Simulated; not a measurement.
# An extra electron or hole in a frame of glassy nearly rigid 75SiO2-25ZnO (mol %) from 1800 K (143 atoms)

Aim: add and remove one electron in a frame of glassy nearly rigid 75SiO2-25ZnO (mol %) from 1800 K (143 atoms), with atoms held and relaxed, and read trapping energy and localisation.

Program: an electronic-structure code. Level of theory: Kohn-Sham DFT, RPBE, PAW (set soft_1), plane waves. Results are calculated unless marked as measured.

### 1. Starting point

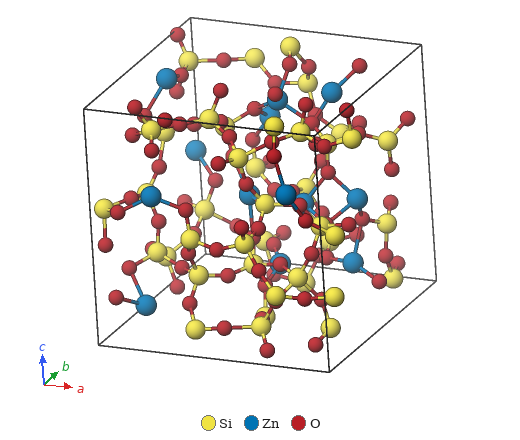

Start, viewed slightly off an axis; silicon yellow, zinc blue, oxygen red. Bonds to atoms that aren't drawn are left out. Some periodic images of atoms are drawn too.

The cell holds 143 atoms: 39 Si, 13 Zn and 91 O. Its edges and angles: a = 12.772 Å, b = 12.772 Å, c = 12.772 Å, α = 90.0°, β = 90.0°, γ = 90.0°. 143 atoms (39 Si, 13 Zn, 91 O) placed at random at 2.71 g/cm³, melted at 4000 K for 10 ps at fixed volume with the Morse and Coulomb pair potential with partial charges (Pedone, Malavasi, Menziani, Cormack and Segre, J. Phys. Chem. B 110, 11780 (2006)). Snapshot at the end of a hold of 10 ps at 1800 K and fixed volume.

Limits known from the start: The starting topology of bonds comes from the classical model, and needn't be the one that DFT or experiment would give. The Brillouin zone is sampled at Γ only, in a cell whose shortest periodic width is 13 Å.

### 2. Single point at the start

The forces at the start show how far the geometry lies from a minimum of this functional.

Contents of input.yaml:

```yaml
crystal:
  lattice:
    - [12.7717, 0.0, 0.0]
    - [0.0, 12.7717, 0.0]
    - [0.0, 0.0, 12.7717]
  atoms:
    - { symbol: Si, position: [0.2731, 0.99105, 0.86372] }
    - { symbol: Si, position: [0.86308, 0.31473, 0.05079] }
    - { symbol: Si, position: [0.38924, 0.07841, 0.08113] }
    - { symbol: Si, position: [0.53052, 0.41814, 0.02064] }
    - { symbol: Si, position: [0.79096, 0.07328, 0.98851] }
    - { symbol: Si, position: [0.1296, 0.75325, 0.29716] }
    - { symbol: Si, position: [0.33588, 0.24506, 0.24016] }
    - { symbol: Si, position: [0.0467, 0.55778, 0.16584] }
    - { symbol: Si, position: [0.60962, 0.113, 0.45576] }
    - { symbol: Si, position: [0.5416, 0.24449, 0.75952] }
    - { symbol: Si, position: [0.98825, 0.11139, 0.27476] }
    - { symbol: Si, position: [0.60262, 0.33269, 0.53833] }
    - { symbol: Si, position: [0.55482, 0.79992, 0.41977] }
    - { symbol: Si, position: [0.08566, 0.53134, 0.70678] }
    - { symbol: Si, position: [0.0006, 0.12508, 0.52987] }
    - { symbol: Si, position: [0.06943, 0.37475, 0.5064] }
    - { symbol: Si, position: [0.74936, 0.38915, 0.83776] }
    - { symbol: Si, position: [0.62525, 0.83788, 0.18801] }
    - { symbol: Si, position: [0.8112, 0.38778, 0.44745] }
    - { symbol: Si, position: [0.18298, 0.21533, 0.84859] }
    - { symbol: Si, position: [0.95397, 0.74276, 0.68722] }
    - { symbol: Si, position: [0.77381, 0.02679, 0.28738] }
    - { symbol: Si, position: [0.37383, 0.11485, 0.44655] }
    - { symbol: Si, position: [0.74, 0.30114, 0.25505] }
    - { symbol: Si, position: [0.05576, 0.84549, 0.88241] }
    - { symbol: Si, position: [0.88583, 0.82584, 0.29747] }
    - { symbol: Si, position: [0.35972, 0.37781, 0.85244] }
    - { symbol: Si, position: [0.7559, 0.60419, 0.70539] }
    - { symbol: Si, position: [0.11028, 0.34889, 0.27165] }
    - { symbol: Si, position: [0.31767, 0.59802, 0.73045] }
    - { symbol: Si, position: [0.49271, 0.42013, 0.23654] }
    - { symbol: Si, position: [0.4987, 0.98858, 0.78442] }
    [... 105 atom lines left out ...]
    - { symbol: O, position: [0.32638, 0.05151, 0.97014] }
    - { symbol: O, position: [0.0703, 0.27617, 0.79068] }
    - { symbol: O, position: [0.60055, 0.83467, 0.30495] }
    - { symbol: O, position: [0.55262, 0.92942, 0.67928] }
    - { symbol: O, position: [0.3518, 0.58426, 0.61487] }
    - { symbol: O, position: [0.63478, 0.0439, 0.55297] }
kpoints:
  mp_grid: { grid: [1, 1, 1] }
hamiltonian:
  xc: rpbe
  pseudopotentials: { kind: paw, paw: { folder: soft_1 } }
scf:
  occupations: { method: fermi_dirac, width: 0.155 }
output:
  forces: true
```

The run is started by

```console
dft run input.yaml --threads 8 --pin off --max-ram 15872MiB --backend cpu --events-out ev --progress --plain --runs-dir out
```

Numbers of over 12 decimals in the logs are rounded to 6 here.

The log of the run:

```text
band count auto-derived: 585 (N_el = 858.0; filled up to band 429; 572 by the electrons, moments and atoms)
Engine: dft, aarch64-unknown-linux-gnu
Pseudopotentials: kind: paw
Pseudopotential: Si, paw, valence charge 4, recommended cutoff 420 eV (normal), soft_1/Si.paw
Pseudopotential: Zn, paw, valence charge 12, recommended cutoff 420 eV (normal), soft_1/Zn.paw
Pseudopotential: O, paw, valence charge 6, recommended cutoff 420 eV (normal), soft_1/O.paw
[... 5 lines on functional and potentials left out ...]
Crystal: 143 atoms, lattice volume = 2083.273 Å³
Basis set: ecut = 420 eV, 40651 PW (Γ), exchange–correlation on 180×180×180 points (8 copies of the dense FFT grid, shifted against one another)
Bands: 585, of which v1, the nominal top of the filled ones, is band 429 counted from 1 (428 counted from 0)
Symmetry: 1 space group operations
Space group: P1 (ITA 1), of the structure as read, at distance tolerance 1.3e-4 Å
k-points: 1
[... 10 lines on functional and potentials left out ...]
Initial density: superposition of atomic densities (chi_scale 0.1, normalization cell, long waves 73 % of neutral atoms (reshape's long-wave potential 1.73 eV rms, cloud 1.88 Å wide))
Initial wavefunctions: pseudopotential atomic-orbital guess
Functional: x = rpbe, c = pbe(β = 0.066725)
SCF iter   1: F=—  HF=-120088.862615 eV  |F-HF|=—  |Δ(HF+E_count)|=         —  Δρ=1.24e-1  dr2=2.79e2  ethr=3.10e-3  ⟨swp⟩=5.0  Hψ=2534  notcnv=0  defer=115
preconditioner: auto → Resta (q_TF=auto, 2.353 Å⁻¹)  ε∞=3.0  [insulator: Δε(μ)=2.998 eV  Ē_g=16.682 eV  σ=0.155 eV  W_gap=1.00  n_scr=460 (ndim 8)  ℏωp=23.8 eV  f_vac=0.120  D(μ)=0.00/eV (n_scr^D=0)  ε∞_Penn≈3.0]
SCF iter   2: F=—  HF=-120011.664614 eV  |F-HF|=—  |Δ(HF+E_count)|=    7.72e1  Δρ=4.05e-2  dr2=1.92e1  ethr=3.10e-3  ⟨swp⟩=4.0  Hψ=1475  notcnv=0  defer=138
SCF iter   3: F=—  HF=-120008.520028 eV  |F-HF|=—  |Δ(HF+E_count)|=    3.14e0  Δρ=2.03e-2  dr2=6.66e0  ethr=2.23e-3  ⟨swp⟩=3.0  Hψ=1028  notcnv=0  defer=123
SCF iter   4: F=—  HF=-120009.069985 eV  |F-HF|=—  |Δ(HF+E_count)|=   5.50e-1  Δρ=9.88e-3  dr2=1.19e0  ethr=7.76e-4  ⟨swp⟩=4.0  Hψ=808  notcnv=0  defer=123
SCF iter   5: F=—  HF=-120009.004204 eV  |F-HF|=—  |Δ(HF+E_count)|=   6.58e-2  Δρ=2.31e-3  dr2=1.08e-1  ethr=1.38e-4  ⟨swp⟩=2.0  Hψ=1014  notcnv=0  defer=123
SCF iter   6: F=—  HF=-120009.113482 eV  |F-HF|=—  |Δ(HF+E_count)|=   1.09e-1  Δρ=1.60e-3  dr2=4.38e-2  ethr=1.26e-5  ⟨swp⟩=2.0  Hψ=922  notcnv=0  defer=123
SCF iter   7: F=—  HF=-120009.111762 eV  |F-HF|=—  |Δ(HF+E_count)|=   1.72e-3  Δρ=4.57e-4  dr2=3.97e-3  ethr=5.10e-6  ⟨swp⟩=2.0  Hψ=879  notcnv=0  defer=123
SCF iter   8: F=—  HF=-120009.115886 eV  |F-HF|=—  |Δ(HF+E_count)|=   4.12e-3  Δρ=2.81e-4  dr2=1.27e-3  ethr=4.63e-7  ⟨swp⟩=2.0  Hψ=888  notcnv=0  defer=123
SCF iter   9: F=—  HF=-120009.115672 eV  |F-HF|=—  |Δ(HF+E_count)|=   2.13e-4  Δρ=1.05e-4  dr2=1.52e-4  ethr=1.48e-7  ⟨swp⟩=2.0  Hψ=888  notcnv=0  defer=123
SCF iter  10: F=—  HF=-120009.115710 eV  |F-HF|=—  |Δ(HF+E_count)|=   3.77e-5  Δρ=3.27e-5  dr2=1.68e-5  ethr=1.77e-8  ⟨swp⟩=2.0  Hψ=810  notcnv=0  defer=123
SCF iter  11: F=—  HF=-120009.115996 eV  |F-HF|=—  |Δ(HF+E_count)|=   2.86e-4  Δρ=2.16e-5  dr2=6.42e-6  ethr=1.96e-9  ⟨swp⟩=2.0  Hψ=1016  notcnv=0  defer=123
SCF iter  12: F=—  HF=-120009.115997 eV  |F-HF|=—  |Δ(HF+E_count)|=   5.21e-7  Δρ=5.70e-6  dr2=5.76e-7  ethr=7.48e-10  ⟨swp⟩=2.0  Hψ=836  notcnv=0  defer=123
SCF iter  13: F=—  HF=-120009.115997 eV  |F-HF|=—  |Δ(HF+E_count)|=   1.75e-7  Δρ=3.26e-6  dr2=1.74e-7  ethr=1.17e-11  ⟨swp⟩=5.0  Hψ=1912  notcnv=0
SCF iter  14: F=-120009.115997 eV  HF=-120009.115997 eV  |F-HF|=4.13e-8  |Δ(HF+E_count)|=   2.71e-9  Δρ=1.91e-6  dr2=4.61e-8  ethr=1.17e-11  ⟨swp⟩=4.0  Hψ=1762  notcnv=0
SCF 1 converged in 14 iterations: F = -120009.115997 eV  dr2 = 4.61e-8
  greatest PAW one-centre occupation: 0.992 electrons in one spin orbital (limit 2), on the Zn atom at site 41 (counted from 0), in its partial waves of l = 2
SCF converged after 14 iterations
Free energy (F): -120009.115997 eV
Harris-Foulkes:  -120009.115997 eV  (|F-HF|=4.13e-8)
Internal energy: -120009.069453 eV  (E = F + TS)
E sigma→0 (E₀):  -120009.092725 eV
Entropy (-TS):   -0.046544 eV (-0.325 meV/atom)
Fermi energy:    4.500797 eV
--- Per-component energies (eV) ---
  E_band       = -3603.947001
  E_kinetic    = 19238.382536
  E_local      = -83906.169533  (includes V_loc(G=0)·N_el)
  E_nonlocal   = 16266.239915
  E_hartree    = 32617.789577
  E_xc         = -9805.262901
  E_vxc        = -10882.097351  (∫ρ·V_xc dr)
  E_paw        = -59858.734713  (= ΣΔE_a)
  E_vpaw       = -9555.931933  (= ΣTr[D̂ρ^β])
  E_aug_tail   = 0.069295  (compensation charges beyond the density's cutoff)
  E_ewald      = -34557.584340
  E_core_change = -3.799288  (= ΣΔE_core)
  E_smearing   = -0.046544  (= −TS)
  E_closure    = 0.000000  (closes the sum)
  Σ components = -120009.115997   (vs F -120009.115997, Δ=0.00e0)
--- Forces (eV/Å), atoms counted from 1 ---
  atom   1  Si    -0.95652365     1.61699916     2.85913150
  atom   2  Si     1.43516812     0.26468138    -9.21918630
  atom   3  Si    -8.23641229    -4.65631967     1.25955725
  atom   4  Si    -1.53420474     1.26192248    -5.25066381
  atom   5  Si     1.28930305     6.47391993    -0.68884149
  atom   6  Si     2.70828027     1.98733683    -3.73389302
  atom   7  Si    -5.00555986     1.62385040     5.77491291
  atom   8  Si     2.95426485    -1.01510783     0.27152538
  atom   9  Si    -1.12510326     0.88853007    -0.18065475
  atom  10  Si     4.39310934     0.43963774    -0.14919357
  atom  11  Si     3.79193087     0.84560413    -2.75212539
  atom  12  Si     6.30475822    -0.58219344     2.38323181
  atom  13  Si    -3.16969876     1.52796314    -2.68968466
  atom  14  Si     0.12624247    -2.55893390    -4.55389437
[...]
atom 142  O      1.39303878    -0.68724083    -3.80747709
  atom 143  O      1.60088699     0.10638451     1.73878328
  max |Σ_I F_I| component: 5.92e-5 eV/Å
```

The job ended after 30 s (8 threads of Arm Neoverse V1, shared host; peak memory 3.2 GiB).

In the SCF lines HF is the Harris–Foulkes energy and dr2 the Hartree energy of the density residual, in eV; the loop may stop once dr2 is under the threshold and the program's other checks hold. Hψ counts applications of the Hamiltonian.

The r.m.s. force at the start is 2.7 eV/Å.

### 3. Relaxation

With the cell held, the atoms are moved downhill towards a nearby minimum.

Contents of input.yaml:

```yaml
crystal:
  lattice:
    - [12.7717, 0.0, 0.0]
    - [0.0, 12.7717, 0.0]
    - [0.0, 0.0, 12.7717]
  atoms:
    [... the 143 atom lines of step 2 ...]
kpoints:
  mp_grid: { grid: [1, 1, 1] }
hamiltonian:
  xc: rpbe
  pseudopotentials: { kind: paw, paw: { folder: soft_1 } }
scf:
  occupations: { method: fermi_dirac, width: 0.155 }
output:
  forces: true
relax:
  f_tol: 0.05
  max_steps: 120
```

The log of the run:

```text
[...]
Crystal: 143 atoms, lattice volume = 2083.273 Å³
Basis set: ecut = 420 eV, 40651 PW (Γ), exchange–correlation on 180×180×180 points (8 copies of the dense FFT grid, shifted against one another)
Bands: 585, of which v1, the nominal top of the filled ones, is band 429 counted from 1 (428 counted from 0)
Symmetry: 1 space group operations
[...]
k-points: 1
[...]
SCF iter   1: F=—  HF=-120088.862615 eV  |F-HF|=—  |Δ(HF+E_count)|=         —  Δρ=1.24e-1  dr2=2.79e2  ethr=3.10e-3  ⟨swp⟩=5.0  Hψ=2534  notcnv=0  defer=115
[...]
SCF iter   9: F=—  HF=-120009.116003 eV  |F-HF|=—  |Δ(HF+E_count)|=   2.13e-4  Δρ=1.03e-4  dr2=1.49e-4  ethr=1.52e-7  ⟨swp⟩=2.0  Hψ=888  notcnv=0  defer=123
SCF iter  10: F=-120009.115988 eV  HF=-120009.115990 eV  |F-HF|=2.08e-6  |Δ(HF+E_count)|=   1.26e-5  Δρ=3.29e-5  dr2=1.68e-5  ethr=7.28e-9  ⟨swp⟩=2.0  Hψ=1821  notcnv=0
SCF 1 converged in 10 iterations: F = -120009.115988 eV  dr2 = 1.68e-5
[...]
relax step   1: F+E_penalty+E_count = -120009.11598834 eV  Δ(F+E_penalty+E_count) = +0.000e0 eV  max|allowed force component| = 9.220e0 eV/Å  Δτ_max = 0.0000 Å  (10 SCF iters, dr2 threshold 6.25e-5 eV, accepted)
[...]
relax step   2: F+E_penalty+E_count = -120032.40024434 eV  Δ(F+E_penalty+E_count) = -2.328e1 eV  max|allowed force component| = 5.711e0 eV/Å  Δτ_max = 0.1983 Å  (8 SCF iters, dr2 threshold 1.00e-4 eV, accepted)
[...]
relax step   3: F+E_penalty+E_count = -120047.08502699 eV  Δ(F+E_penalty+E_count) = -1.468e1 eV  max|allowed force component| = 1.750e0 eV/Å  Δτ_max = 0.1947 Å  (8 SCF iters, dr2 threshold 1.00e-4 eV, accepted)
relax step   4: F+E_penalty+E_count = -120050.36952725 eV  Δ(F+E_penalty+E_count) = -3.285e0 eV  max|allowed force component| = 9.805e-1 eV/Å  Δτ_max = 0.1951 Å  (8 SCF iters, dr2 threshold 1.00e-4 eV, accepted)
relax step   5: F+E_penalty+E_count = -120051.96587851 eV  Δ(F+E_penalty+E_count) = -1.596e0 eV  max|allowed force component| = 5.916e-1 eV/Å  Δτ_max = 0.1969 Å  (8 SCF iters, dr2 threshold 9.02e-5 eV, accepted)
relax step   6: F+E_penalty+E_count = -120052.81909562 eV  Δ(F+E_penalty+E_count) = -8.532e-1 eV  max|allowed force component| = 4.260e-1 eV/Å  Δτ_max = 0.1917 Å  (7 SCF iters, dr2 threshold 1.00e-4 eV, accepted)
relax step   7: F+E_penalty+E_count = -120053.31865872 eV  Δ(F+E_penalty+E_count) = -4.996e-1 eV  max|allowed force component| = 3.875e-1 eV/Å  Δτ_max = 0.1909 Å  (7 SCF iters, dr2 threshold 6.61e-5 eV, accepted)
relax step   8: F+E_penalty+E_count = -120053.72606855 eV  Δ(F+E_penalty+E_count) = -4.074e-1 eV  max|allowed force component| = 3.361e-1 eV/Å  Δτ_max = 0.2000 Å  (7 SCF iters, dr2 threshold 7.79e-5 eV, accepted)
relax step   9: F+E_penalty+E_count = -120053.98993330 eV  Δ(F+E_penalty+E_count) = -2.639e-1 eV  max|allowed force component| = 3.912e-1 eV/Å  Δτ_max = 0.1925 Å  (7 SCF iters, dr2 threshold 8.50e-5 eV, accepted)
relax step  10: F+E_penalty+E_count = -120054.16840686 eV  Δ(F+E_penalty+E_count) = -1.785e-1 eV  max|allowed force component| = 3.287e-1 eV/Å  Δτ_max = 0.2000 Å  (7 SCF iters, dr2 threshold 1.00e-4 eV, accepted)
relax step  11: F+E_penalty+E_count = -120054.38100977 eV  Δ(F+E_penalty+E_count) = -2.126e-1 eV  max|allowed force component| = 5.094e-1 eV/Å  Δτ_max = 0.1958 Å  (7 SCF iters, dr2 threshold 7.63e-5 eV, accepted)
relax step  12: F+E_penalty+E_count = -120054.54730188 eV  Δ(F+E_penalty+E_count) = -1.663e-1 eV  max|allowed force component| = 6.568e-1 eV/Å  Δτ_max = 0.1916 Å  (7 SCF iters, dr2 threshold 1.00e-4 eV, accepted)
relax step  13: F+E_penalty+E_count = -120054.71169702 eV  Δ(F+E_penalty+E_count) = -1.644e-1 eV  max|allowed force component| = 4.855e-1 eV/Å  Δτ_max = 0.2000 Å  (7 SCF iters, dr2 threshold 1.00e-4 eV, accepted)
relax step  14: F+E_penalty+E_count = -120054.84948310 eV  Δ(F+E_penalty+E_count) = -1.378e-1 eV  max|allowed force component| = 3.865e-1 eV/Å  Δτ_max = 0.1951 Å  (7 SCF iters, dr2 threshold 1.00e-4 eV, accepted)
relax step  15: F+E_penalty+E_count = -120054.98257272 eV  Δ(F+E_penalty+E_count) = -1.331e-1 eV  max|allowed force component| = 4.433e-1 eV/Å  Δτ_max = 0.2000 Å  (7 SCF iters, dr2 threshold 8.17e-5 eV, accepted)
relax step  16: F+E_penalty+E_count = -120055.02499748 eV  Δ(F+E_penalty+E_count) = -4.242e-2 eV  max|allowed force component| = 2.394e-1 eV/Å  Δτ_max = 0.1200 Å  (7 SCF iters, dr2 threshold 1.00e-4 eV, accepted)
relax step  17: F+E_penalty+E_count = -120055.10206864 eV  Δ(F+E_penalty+E_count) = -7.707e-2 eV  max|allowed force component| = 2.978e-1 eV/Å  Δτ_max = 0.2000 Å  (7 SCF iters, dr2 threshold 1.67e-5 eV, accepted)
relax step  18: F+E_penalty+E_count = -120055.19183840 eV  Δ(F+E_penalty+E_count) = -8.977e-2 eV  max|allowed force component| = 2.858e-1 eV/Å  Δτ_max = 0.1949 Å  (7 SCF iters, dr2 threshold 2.59e-5 eV, accepted)
relax step  19: F+E_penalty+E_count = -120055.29311697 eV  Δ(F+E_penalty+E_count) = -1.013e-1 eV  max|allowed force component| = 4.934e-1 eV/Å  Δτ_max = 0.1927 Å  (6 SCF iters, dr2 threshold 7.52e-5 eV, accepted)
relax step  20: F+E_penalty+E_count = -120055.37985602 eV  Δ(F+E_penalty+E_count) = -8.674e-2 eV  max|allowed force component| = 4.260e-1 eV/Å  Δτ_max = 0.1901 Å  (6 SCF iters, dr2 threshold 1.00e-4 eV, accepted)
relax step  21: F+E_penalty+E_count = -120055.45017214 eV  Δ(F+E_penalty+E_count) = -7.032e-2 eV  max|allowed force component| = 1.995e-1 eV/Å  Δτ_max = 0.2000 Å  (6 SCF iters, dr2 threshold 1.00e-4 eV, accepted)
relax step  22: F+E_penalty+E_count = -120055.46976093 eV  Δ(F+E_penalty+E_count) = -1.959e-2 eV  max|allowed force component| = 2.981e-1 eV/Å  Δτ_max = 0.1420 Å  (7 SCF iters, dr2 threshold 8.73e-6 eV, accepted)
relax step  23: F+E_penalty+E_count = -120055.46513058 eV  Δ(F+E_penalty+E_count) = +4.630e-3 eV  max|allowed force component| = 3.710e-1 eV/Å  Δτ_max = 0.2000 Å  (7 SCF iters, dr2 threshold 1.95e-5 eV, rejected (line search))
relax step  24: F+E_penalty+E_count = -120055.49410596 eV  Δ(F+E_penalty+E_count) = -2.435e-2 eV  max|allowed force component| = 1.180e-1 eV/Å  Δτ_max = 0.0669 Å  (10 SCF iters, accepted)
relax step  25: F+E_penalty+E_count = -120055.49446829 eV  Δ(F+E_penalty+E_count) = -3.623e-4 eV  max|allowed force component| = 2.469e-1 eV/Å  Δτ_max = 0.1000 Å  (10 SCF iters, accepted)
relax step  26: F+E_penalty+E_count = -120055.45323347 eV  Δ(F+E_penalty+E_count) = +4.123e-2 eV  max|allowed force component| = 1.845e-1 eV/Å  Δτ_max = 0.1500 Å  (8 SCF iters, dr2 threshold 9.56e-6 eV, rejected (line search))
[...]
relax step  27: F+E_penalty+E_count = -120055.50133021 eV  Δ(F+E_penalty+E_count) = -6.862e-3 eV  max|allowed force component| = 3.623e-2 eV/Å  Δτ_max = 0.0313 Å  (10 SCF iters, accepted)
SCF converged after 10 iterations
Free energy (F): -120055.501330 eV
[...]
Internal energy: -120055.500684 eV  (E = F + TS)
E sigma→0 (E₀):  -120055.501007 eV
Entropy (-TS):   -0.000646 eV (-0.005 meV/atom)
Fermi energy:    4.320187 eV
[...]
Σ components = -120055.501330   (vs F -120055.501330, Δ=0.00e0)
--- Forces (eV/Å), atoms counted from 1 ---
  atom   1  Si    -0.01751534     0.00551194     0.00136749
  atom   2  Si     0.00173870    -0.01363885    -0.00067851
  atom   3  Si     0.02070818    -0.01909800    -0.01026676
  atom   4  Si    -0.00309528    -0.00313284    -0.00749787
[...]
atom 143  O      0.00396408     0.00715970    -0.00428269
  max |Σ_I F_I| component: 1.01e-4 eV/Å
--- Relaxed structure (27 steps of the walk, 25 accepted, 0 SCFs on fresh bases) ---
  F+E_penalty+E_count = -120055.50133021 eV   max|allowed force component| = 3.623e-2 eV/Å
  atoms:
    - { symbol: Si, position: [0.261923, 1.015139, 0.873201] }
    - { symbol: Si, position: [0.841244, 0.339118, 0.018156] }
    - { symbol: Si, position: [0.375660, 0.068015, 0.098815] }
    - { symbol: Si, position: [0.497052, 0.416811, -0.00809796] }
[...]
- { symbol: O, position: [0.615022, 0.047485, 0.557991] }
```

It took 7.6 min on 8 threads; peak memory 3.3 GiB.

The relaxation converged after 27 steps, 46.4 eV below its start, with a largest force component of 0.036 eV/Å.

[end of part 1 of 4]

[Logs are printed without paths, hosts, clocks, repeated set-up lines and the standing remarks that a program may print on its own settings, such as how far it seeks lower states.]

[Hosts, paths, dates, database ids (printed as entryN), source tags and the programs' standing remarks are cut or masked in the printed files.]
